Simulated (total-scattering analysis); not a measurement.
# Zn₅₀S₂₅Se₂₅ at different temperatures

Shown are two simulated samples of Zn₅₀S₂₅Se₂₅ that differ in temperature. The method: classical molecular dynamics, Stillinger-Weber II-VI potential (Zhou et al., Phys. Rev. B 88, 085309 (2013)). Each curve is an average over some 8 ps. The melt was made from a random start and cooled at 50 K/ps.

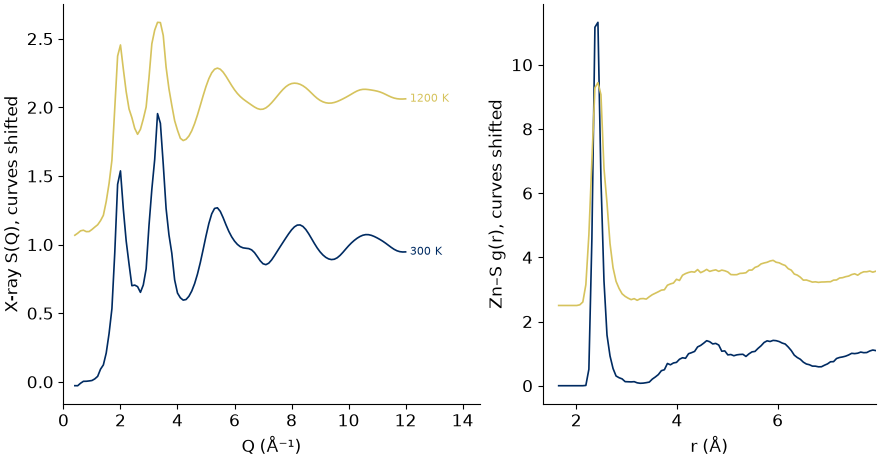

| temperature (K) | density (g/cm³) | highest peak of S(Q) (Å⁻¹) | S there | Zn–S distance (Å) | S around Zn up to 3.2 Å |
| --- | --- | --- | --- | --- | --- |
| 300 | 4.46 | 3.33 | 1.98 | 2.40 | 2.1 |
| 1200 | 4.41 | 3.35 | 1.54 | 2.41 | 2.1 |

On cooling from 1200 to 300 K the highest peak of S(Q) grows from 1.54 to 1.98: the colder the sample, the sharper its local order. The hottest sample is 1.1 % less dense than the coldest. In this model the atoms hardly diffuse even at 1200 K: the sample is stiff or solid at all of these temperatures.

Measured cost: 2.1 min on 1 thread of Arm Neoverse V1, shared host (LAMMPS, dynamics of 91800 steps in all, Zn2SeS, 600 atoms).
